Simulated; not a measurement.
# Single-point calculation of Be2Co

Be2Co (Fmmm, 3 atoms in the cell), computed with DFT PBE, scalar-relativistic, plane waves, PAW (harder set), spin-polarised.

The structure derives from a Materials Project entry. It belongs to a series of runs on one base structure; here: as before, with the keys of group bands set back to the reference's. Figures and captions count atoms from 1; the log counts them from 0 in places.

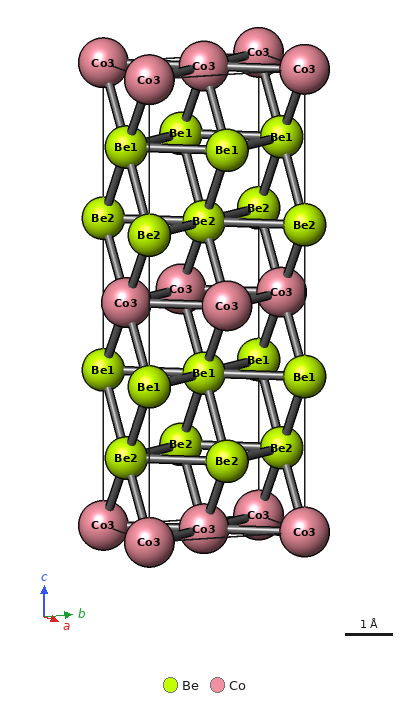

Figure 1. The structure (ball-and-stick view of the cell 4 times as large as that of the calculation, set on its symmetry axes, seen slightly off an axis; atoms are numbered from 1 in the order of the input).

Input file
```yaml
crystal:
  lattice:
    - [0.0, 1.8111151707, 5.0314612022]
    - [1.2629210173, 0.0, 5.0314612022]
    - [1.2629210173, 1.8111151707, 0.0]
  atoms:
    - { symbol: Be, position: [0.336058, 0.336058, 0.663942] }
    - { symbol: Be, position: [0.663942, 0.663942, 0.336058] }
    - { symbol: Co, position: [0.0, 0.0, 0.0], spin: 1.19 }
basis: {}
kpoints:
  mp_grid: { grid: [6, 6, 6] }
hamiltonian:
  xc: pbe
  pseudopotentials: { kind: paw, source: dft }
scf:
  occupations: { method: gaussian, width: 0.1 }
  lower_state_search: "off"
  max_iter: 66
output:
  forces: true
  stress: true
  eigenvalues: true
  populations: true
magnetization:
  spin_polarized: true
```

Launched with:
```bash
dft run input.yaml --threads 1 --pin off --max-ram 1331MiB --backend cpu --events-out ev --progress --plain --runs-dir out
```

Output
```
basis.fft_grid_basis auto: the FFT boxes are laid along the combinations [[1, -1, 0], [0, 1, 0], [0, 0, 1]] of the cell's own vectors, 2.208, 5.188 and 2.208 Å long. The dense box has 32×75×32 points. Along the cell's own vectors, as sized, it would have 80×75×32, 2.50 times as many. basis.fft_grid_basis: typed keeps the cell's own vectors: state it where this run's energies or levels are differenced outside the engine with another run's, or held beside a run that keeps those vectors.
Engine: dft, x86_64-unknown-linux-gnu
Pseudopotentials: kind: paw
Pseudopotential: Be, paw, valence charge 4, recommended cutoff 960 eV (normal), Be.paw
Pseudopotential: Co, paw, valence charge 17, recommended cutoff 900 eV (normal), Co.paw
Functional definition: PBE
  parameter kappa = 0.804
  parameter beta = 0.06672455060314922
  exchange = pbe_x(kappa = kappa, mu = beta*pi^2/3)
  correlation = pbe_c(beta = beta)
Crystal: 3 atoms, lattice volume = 23.017 Å³
Basis set: ecut = 960 eV, 1571 PW (Γ), FFT grids on a1−a2, a2, a3, exchange–correlation on 64×150×64 points (8 copies of the dense FFT grid, shifted against one another)
Bands: 18, of which v1, the nominal top of the filled ones, is band 13 counted from 1 (12 counted from 0)
Symmetry: 8 space group operations
Space group: Fmmm (ITA 69), of the structure as read, at distance tolerance 2.8e-5 Å
Magnetic group: BNS 69.521 (UNI 619), of the structure as read, at distance tolerance 2.8e-5 Å
k-points: 46 of 216
Non-local potential: Be, projectors of the file, l = 0: 3, l = 1: 2, l = 2: 1
Non-local potential: Co, projectors of the file, l = 0: 3, l = 1: 3, l = 2: 3, l = 3: 2, l = 4: 1
PAW form: soft (Blöchl's): semilocal exchange-correlation on the pseudo side does not see the compensation charge
PAW one-centre angular grid: Be, 110 points (default); XC on 64 Gauss nodes
PAW one-centre angular grid: Co, 590 points (default); XC on 64 Gauss nodes
Initial density: superposition of atomic densities (chi_scale 0.1, normalization cell)
Starting moments: Σ|m| = 1.19 μB on 1 of 3 sites
Initial wavefunctions: pseudopotential atomic-orbital guess
Functional: x = pbe(κ = 0.804, μ = 0.2195149727645171), c = pbe(β = 0.06672455060314922)
SCF iter   1: F=—  HF=-5930.052119 eV  |F-HF|=—  |Δ(HF+E_count)|=         —  Δρ=4.37e-2 (↑3.64e-2 ↓4.37e-2)  dr2=1.20e0  dr2_m=2.49e-1  M=0.711 μB ∫|m|=0.775 μB  β_m=0.30  ethr=3.10e-3  ⟨swp⟩=4.6  Hψ=7081  notcnv=0
preconditioner: auto → none  [metal: Δε(μ)=0.063 eV  Ē_g=10.723 eV  σ=0.100 eV  W_gap=0.32  n_scr=4 (ndim 8)  ℏωp=27.9 eV  f_vac=0.000  D(μ)=1.79/eV (n_scr^D=28)  sad-step TF]
SCF iter   2: F=—  HF=-5929.966562 eV  |F-HF|=—  |Δ(HF+E_count)|=   8.56e-2  Δρ=3.06e-2 (↑2.95e-2 ↓3.06e-2)  dr2=7.41e-1  dr2_m=1.34e-1  M=0.696 μB ∫|m|=0.764 μB  β_m=0.30  ethr=3.10e-3  ⟨swp⟩=1.0  Hψ=2395  notcnv=0
SCF iter   3: F=—  HF=-5929.794944 eV  |F-HF|=—  |Δ(HF+E_count)|=   1.72e-1  Δρ=2.64e-2 (↑1.09e-2 ↓2.64e-2)  dr2=1.39e-1  dr2_m=5.95e-2  M=0.698 μB ∫|m|=0.770 μB  β_m=0.30  ethr=2.96e-3  ⟨swp⟩=2.2  Hψ=2477  notcnv=0
SCF iter   4: F=—  HF=-5929.790960 eV  |F-HF|=—  |Δ(HF+E_count)|=   3.98e-3  Δρ=1.30e-2 (↑1.30e-2 ↓7.95e-3)  dr2=2.55e-2  dr2_m=1.67e-2  M=0.739 μB ∫|m|=0.814 μB  β_m=0.30  ethr=5.55e-4  ⟨swp⟩=2.0  Hψ=2541  notcnv=0  defer=78
SCF iter   5: F=—  HF=-5929.789033 eV  |F-HF|=—  |Δ(HF+E_count)|=   1.93e-3  Δρ=9.99e-3 (↑8.61e-3 ↓9.99e-3)  dr2=1.38e-3  dr2_m=1.79e-2  M=0.700 μB ∫|m|=0.778 μB  β_m=0.30  ethr=1.02e-4  ⟨swp⟩=1.3  Hψ=1800  notcnv=0  defer=80
SCF iter   6: F=—  HF=-5929.790987 eV  |F-HF|=—  |Δ(HF+E_count)|=   1.95e-3  Δρ=7.48e-3 (↑7.48e-3 ↓7.45e-3)  dr2=1.89e-4  dr2_m=1.17e-2  M=0.688 μB ∫|m|=0.769 μB  β_m=0.30  ethr=5.54e-6  ⟨swp⟩=1.9  Hψ=2183  notcnv=0  defer=80
SCF iter   7: F=—  HF=-5929.792361 eV  |F-HF|=—  |Δ(HF+E_count)|=   1.37e-3  Δρ=6.76e-3 (↑6.47e-3 ↓6.76e-3)  dr2=8.74e-5  dr2_m=9.22e-3  M=0.670 μB ∫|m|=0.753 μB  β_m=0.30  ethr=7.55e-7  ⟨swp⟩=2.0  Hψ=2687  notcnv=0  defer=80
SCF iter   8: F=—  HF=-5929.793340 eV  |F-HF|=—  |Δ(HF+E_count)|=   9.80e-4  Δρ=5.77e-3 (↑5.68e-3 ↓5.77e-3)  dr2=1.48e-5  dr2_m=6.91e-3  M=0.657 μB ∫|m|=0.741 μB  β_m=0.30  ethr=3.50e-7  ⟨swp⟩=2.2  Hψ=2254  notcnv=0  defer=80
SCF iter   9: F=—  HF=-5929.794028 eV  |F-HF|=—  |Δ(HF+E_count)|=   6.87e-4  Δρ=5.19e-3 (↑5.00e-3 ↓5.19e-3)  dr2=4.28e-5  dr2_m=5.46e-3  M=0.644 μB ∫|m|=0.729 μB  β_m=0.30  ethr=5.92e-8  ⟨swp⟩=2.0  Hψ=2552  notcnv=0  defer=80
SCF iter  10: F=—  HF=-5929.794598 eV  |F-HF|=—  |Δ(HF+E_count)|=   5.71e-4  Δρ=5.19e-3 (↑4.41e-3 ↓5.19e-3)  dr2=5.36e-4  dr2_m=4.73e-3  M=0.631 μB ∫|m|=0.716 μB  β_m=0.30  ethr=5.92e-8  ⟨swp⟩=2.0  Hψ=2510  notcnv=0  defer=80
SCF iter  11: F=—  HF=-5929.794930 eV  |F-HF|=—  |Δ(HF+E_count)|=   3.31e-4  Δρ=4.22e-3 (↑3.83e-3 ↓4.22e-3)  dr2=1.33e-4  dr2_m=3.39e-3  M=0.624 μB ∫|m|=0.708 μB  β_m=0.30  ethr=5.92e-8  ⟨swp⟩=2.1  Hψ=2539  notcnv=0  defer=80
SCF iter  12: F=—  HF=-5929.795197 eV  |F-HF|=—  |Δ(HF+E_count)|=   2.68e-4  Δρ=3.48e-3 (↑3.37e-3 ↓3.48e-3)  dr2=9.85e-6  dr2_m=2.47e-3  M=0.617 μB ∫|m|=0.701 μB  β_m=0.30  ethr=5.92e-8  ⟨swp⟩=2.0  Hψ=2482  notcnv=0  defer=80
Mixer restart at iter 12: flushing history
spin-set hold released at iteration 12 (site moments contracting): the magnetisation degrees of freedom join the quasi-Newton model from the next iteration; the mixer history was flushed
SCF iter  13: F=—  HF=-5929.795410 eV  |F-HF|=—  |Δ(HF+E_count)|=   2.12e-4  Δρ=3.09e-3 (↑3.09e-3 ↓2.87e-3)  dr2=1.24e-5  dr2_m=1.87e-3  M=0.611 μB ∫|m|=0.695 μB  β_m=0.36  ethr=3.94e-8  ⟨swp⟩=2.0  Hψ=2239  notcnv=0  defer=80
SCF iter  14: F=—  HF=-5929.797200 eV  |F-HF|=—  |Δ(HF+E_count)|=   1.79e-3  Δρ=5.62e-3 (↑1.04e-3 ↓5.62e-3)  dr2=1.33e-2  dr2_m=1.23e-3  M=0.586 μB ∫|m|=0.663 μB  β_m=0.13  ethr=3.94e-8  ⟨swp⟩=2.9  Hψ=3117  notcnv=0  defer=80  recentre
SCF iter  15: F=—  HF=-5929.795823 eV  |F-HF|=—  |Δ(HF+E_count)|=   1.38e-3  Δρ=1.99e-3 (↑1.99e-3 ↓1.75e-3)  dr2=1.57e-5  dr2_m=7.37e-4  M=0.597 μB ∫|m|=0.678 μB  β_m=0.36  ethr=3.94e-8  ⟨swp⟩=2.7  Hψ=3270  notcnv=0  defer=80
SCF iter  16: F=—  HF=-5929.796077 eV  |F-HF|=—  |Δ(HF+E_count)|=   2.54e-4  Δρ=3.56e-4 (↑3.56e-4 ↓3.55e-4)  dr2=8.79e-7  dr2_m=2.61e-5  M=0.579 μB ∫|m|=0.652 μB  β_m=0.65  ethr=3.94e-8  ⟨swp⟩=2.4  Hψ=2841  notcnv=0  defer=78
SCF iter  17: F=—  HF=-5929.796089 eV  |F-HF|=—  |Δ(HF+E_count)|=   1.21e-5  Δρ=3.10e-4 (↑2.53e-4 ↓3.10e-4)  dr2=3.09e-6  dr2_m=1.61e-5  M=0.581 μB ∫|m|=0.655 μB  β_m=0.74  ethr=3.52e-9  ⟨swp⟩=2.1  Hψ=2585  notcnv=0  defer=78
SCF iter  18: F=—  HF=-5929.796094 eV  |F-HF|=—  |Δ(HF+E_count)|=   5.36e-6  Δρ=1.74e-4 (↑1.01e-4 ↓1.74e-4)  dr2=1.04e-6  dr2_m=3.86e-6  M=0.580 μB ∫|m|=0.653 μB  β_m=0.69  ethr=3.52e-9  ⟨swp⟩=2.0  Hψ=2562  notcnv=0  defer=78
SCF iter  19: F=—  HF=-5929.796096 eV  |F-HF|=—  |Δ(HF+E_count)|=   1.62e-6  Δρ=2.16e-5 (↑1.74e-5 ↓2.16e-5)  dr2=1.39e-7  dr2_m=6.14e-8  M=0.579 μB ∫|m|=0.651 μB  β_m=0.64  ethr=3.52e-9  ⟨swp⟩=2.2  Hψ=2514  notcnv=0  defer=77
iter 20 did not close the SCF: its close was put off for a magnetic moment that had not settled (scf_convergence_deferred on its scf_iter line)
SCF iter  20: F=-5929.796096 eV  HF=-5929.796096 eV  |F-HF|=7.23e-9  |Δ(HF+E_count)|=   1.46e-8  Δρ=1.04e-5 (↑9.16e-6 ↓1.04e-5)  dr2=1.35e-9  dr2_m=1.87e-8  M=0.579 μB ∫|m|=0.651 μB  β_m=0.82  ethr=4.00e-10  ⟨swp⟩=7.2  Hψ=5718  notcnv=0
iter 21 did not close the SCF: its close was put off for a magnetic moment that had not settled (scf_convergence_deferred on its scf_iter line)
SCF iter  21: F=-5929.796096 eV  HF=-5929.796096 eV  |F-HF|=6.92e-10  |Δ(HF+E_count)|=   1.08e-8  Δρ=5.04e-6 (↑4.56e-6 ↓5.04e-6)  dr2=8.87e-10  dr2_m=4.37e-9  M=0.579 μB ∫|m|=0.651 μB  β_m=0.84  ethr=5.40e-12  ⟨swp⟩=1.6  Hψ=4731  notcnv=0
SCF iter  22: F=-5929.796096 eV  HF=-5929.796096 eV  |F-HF|=2.57e-9  |Δ(HF+E_count)|=   2.32e-9  Δρ=3.16e-6 (↑6.72e-7 ↓3.16e-6)  dr2=2.80e-9  dr2_m=5.60e-10  M=0.579 μB ∫|m|=0.651 μB  ethr=3.55e-12  ⟨swp⟩=1.0  Hψ=4424  notcnv=0
SCF 1 converged in 22 iterations: F = -5929.796096 eV  dr2 = 2.80e-9
  greatest PAW one-centre occupation: 0.990 electrons in one spin orbital (limit 2), on the Be atom at site 1 (counted from 0), in its partial waves of l = 0
```

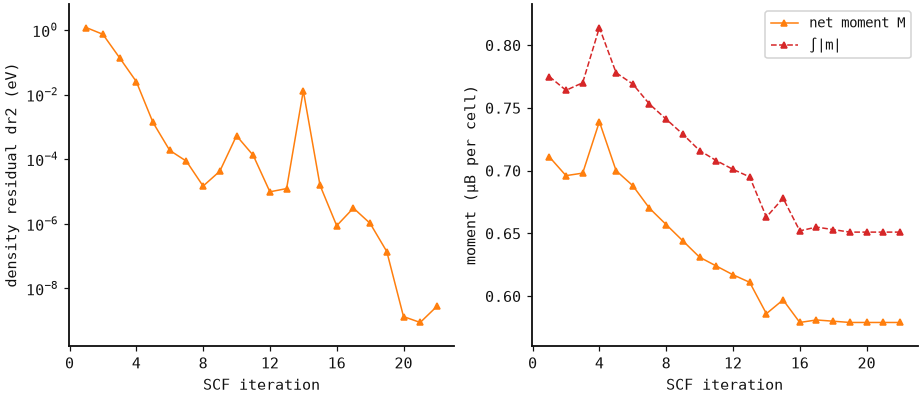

Figure 2. Convergence of the self-consistent field: density residual dr2 and magnetic moment against the SCF iteration. The residual falls unevenly and jumps up by a factor of two or more 5 times on the way down. The net moment goes from 0.7 to 0.6 μB per cell.

```
SCF converged after 22 iterations
Magnetization: 0.5793 μB (12.7896 up, 12.2104 down)
Absolute magnetization: 0.6513 μB (∫|ρ↑−ρ↓|, with the PAW one-centre terms)
Spin contamination: 0.0079 ħ² per cell (⟨S²⟩ above its minimum at these occupations)
Per-site moments (μB) at R_I (Å): [(-0.0061494152553212425, 0.8570274091404105), (-0.0061494152553211385, 0.8570274091404106), (0.590222626415311, 0.8570274091404105)]
Free energy (F): -5929.796096 eV
Harris-Foulkes:  -5929.796096 eV  (|F-HF|=2.57e-9)
Internal energy: -5929.786872 eV  (E = F + TS)
E sigma→0 (E₀):  -5929.791484 eV
Entropy (-TS):   -0.009224 eV (-3.075 meV/atom)
Fermi energy:    15.400709 eV
--- Per-component energies (eV) ---
  E_band       = -601.417935
  E_kinetic    = 845.861932
  E_local      = -4999.837253  (includes V_loc(G=0)·N_el)
  E_nonlocal   = 485.106353
  E_hartree    = 1751.976253
  E_xc         = -229.219571
  E_vxc        = -298.337465  (∫ρ·V_xc dr)
  E_paw        = -1374.568399  (= ΣΔE_a)
  E_vpaw       = -138.159650  (= ΣTr[D̂ρ^β])
  E_aug_tail   = -0.000245  (compensation charges beyond the density's cutoff)
  E_ewald      = -2409.105941
  E_smearing   = -0.009224  (= −TS)
  E_closure    = 0.000000  (closes the sum)
  Σ components = -5929.796096   (vs F -5929.796096, Δ=0.00e0)
--- Forces (eV/Å), atoms counted from 1 ---
  atom   1  Be     0.00000000     0.00000000    -0.57802776
  atom   2  Be     0.00000000     0.00000000     0.57802776
  atom   3  Co     0.00000000     0.00000000    -0.00000000
  max |Σ_I F_I| component: 1.26e-29 eV/Å
--- Stress (GPa, compression-positive) ---
       37.553216       0.000000       0.000000
        0.000000      41.980585       0.000000
        0.000000       0.000000      34.322307
  P = ⅓ Tr σ = 37.9520 GPa (379.520 kbar)
--- Band table (eV; the first three rows and the last of 92) ---
  k-point 0 ↑: bands = ["-84.2892", "-84.2735", "-80.1697", "-43.2817", "-43.2299", "-43.1831", "4.2481", "8.1787", "9.5755", "11.8148", "12.4352", "14.1842", "14.5059", "14.9596", "25.3715", "28.7291", "29.5107", "31.9567"]
  k-point 1 ↑: bands = ["-84.2853", "-84.2718", "-80.1459", "-43.3998", "-43.2277", "-43.2098", "5.0699", "8.7758", "10.0399", "11.8680", "12.8425", "14.2136", "14.4832", "14.8256", "24.6998", "26.7670", "28.1554", "29.9093"]
  k-point 2 ↑: bands = ["-84.2766", "-84.2689", "-80.0979", "-43.6968", "-43.2511", "-43.1696", "7.2917", "9.7612", "10.8641", "12.2475", "13.0131", "14.6310", "14.8191", "15.2452", "20.4451", "22.8823", "26.7311", "28.4937"]
  k-point 45 ↓: bands = ["-84.2933", "-84.2783", "-79.4421", "-42.6823", "-42.4898", "-42.3860", "5.4261", "5.5607", "11.4467", "12.3768", "13.3655", "14.9323", "14.9999", "15.7114", "21.7312", "28.7868", "31.5288", "33.3036"]
--- Löwdin populations: 3 sites ---
  site symbol       q [e]    m [muB]
     0     Be      3.1469     0.0003
     1     Be      3.1469     0.0003
     2     Co     17.2672     0.5989
  spilling = 0.057562 (of n_electrons = 25.000000)
```

File populations.tsv
```
# site	symbol	l	j	q_up	q_dn
# orbitals = lowdin
# n_electrons = 25.000000
# spilling = 0.057562
0	Be	0_1S	-	0.994983	0.994917
0	Be	0_2S	-	0.578626	0.578373
1	Be	0_1S	-	0.994983	0.994917
1	Be	0_2S	-	0.578626	0.578373
2	Co	0_3S	-	0.987557	0.987629
2	Co	0_4S	-	0.567994	0.566323
2	Co	1_3P	-	2.998713	2.998517
2	Co	2_3D	-	4.378779	3.781647
```

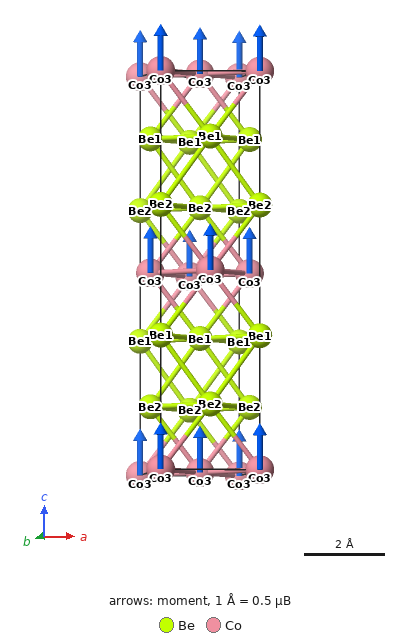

Figure 3. Magnetic moments of the sites as blue arrows (ball-and-stick view of the cell 4 times as large as that of the calculation, set on its symmetry axes, seen at an oblique angle; atoms are numbered from 1 in the order of the input); small moments hardly show. The run is collinear, so the axis drawn is arbitrary. Site moments: Co3 (0.59 μB). They are counted near the atoms and needn't add up to the moment of the cell.

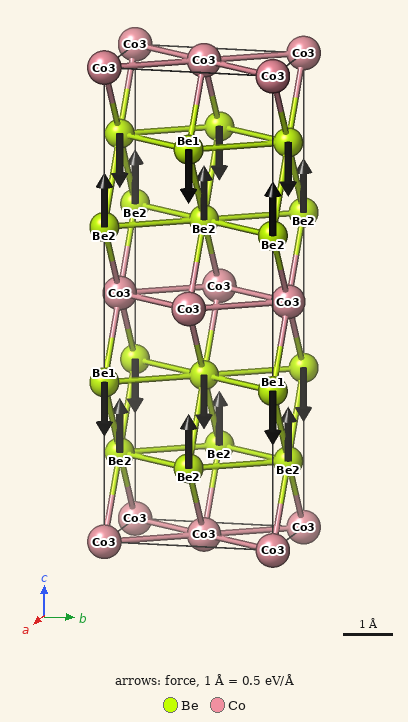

Figure 4. Forces on the atoms as black arrows (ball-and-stick view of the cell 4 times as large as that of the calculation, set on its symmetry axes, seen slightly off an axis; atoms are numbered from 1 in the order of the input). The largest act on Be1, Be2 (0.58 eV/Å). 

Summary

```tsv
quantity	value
outcome	converged
space group (tolerance 0.01 Å)	Fmmm (69)
electrons treated	25
free energy	−5929.7961 eV
Fermi energy	15.401 eV
gap on the k-point mesh	none (metallic)
net moment of the cell	0.58 μB
integrated absolute moment	0.65 μB
pressure	37.95 GPa
largest force (length of the vector)	0.578 eV/Å
hardware	1 thread of an x86-64 CPU, shared host
wall time	33 s
peak memory	0.5 GiB
```

The k-point mesh is coarse (a preliminary or cheap run), so energies and forces are approximate.
